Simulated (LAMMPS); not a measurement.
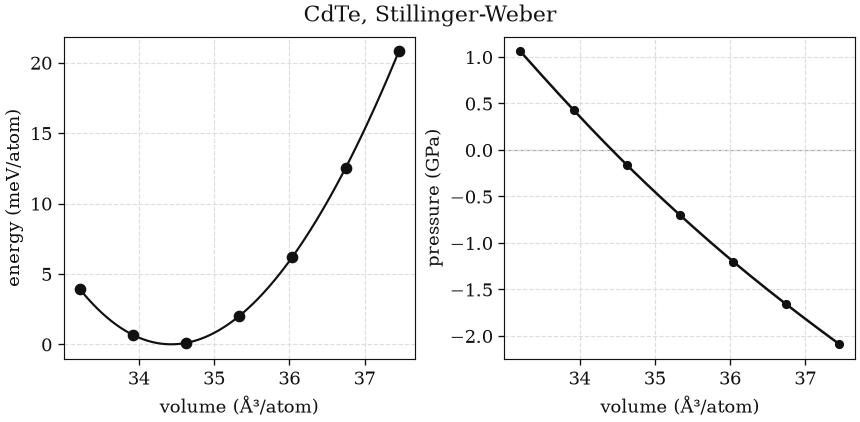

The figure shows the energy and pressure against volume for CdTe, space group P6_3mc (No. 186).

Structure:
```
CELL_PARAMETERS angstrom
4.63327 0.00000 0.00000
-2.31663 4.01253 0.00000
0.00000 0.00000 7.60243
ATOMIC_POSITIONS crystal
Te 0.66667 0.33333 0.87464
Te 0.33333 0.66667 0.37464
Cd 0.66667 0.33333 0.50036
Cd 0.33333 0.66667 0.00036
```

Computed with LAMMPS 22 Jul 2025 update 4: interatomic potential or force field; energies at scaled volumes of the given cell, shape and fractions fixed unless a setting frees them, counted from the fit's minimum, third-order Birch-Murnaghan fit.

| setting | value |
| --- | --- |
| method | Stillinger-Weber |
| potentials | CdTe.sw |

How stiff is the solid, and where is its volume at rest?

A third-order Birch–Murnaghan fit gives V0 = 34.43 Å³/atom, B0 = 28 GPa.

How does the pressure vary with volume?

It falls from 1.06 GPa at volume 33.21 Å³/atom to −2.09 GPa at 37.45 Å³/atom, and changes sign near 34.44 Å³/atom.

Keep in mind: shape and atomic fractions are frozen while scaling, which makes layered, chain and framework solids too stiff.

Cost: the LAMMPS run behind this needed 0.11 s of wall time on one thread of Arm Neoverse V1. Launch command: `lmp -in in.lammps -log none -nocite`. The host was shared, so the time is rough.
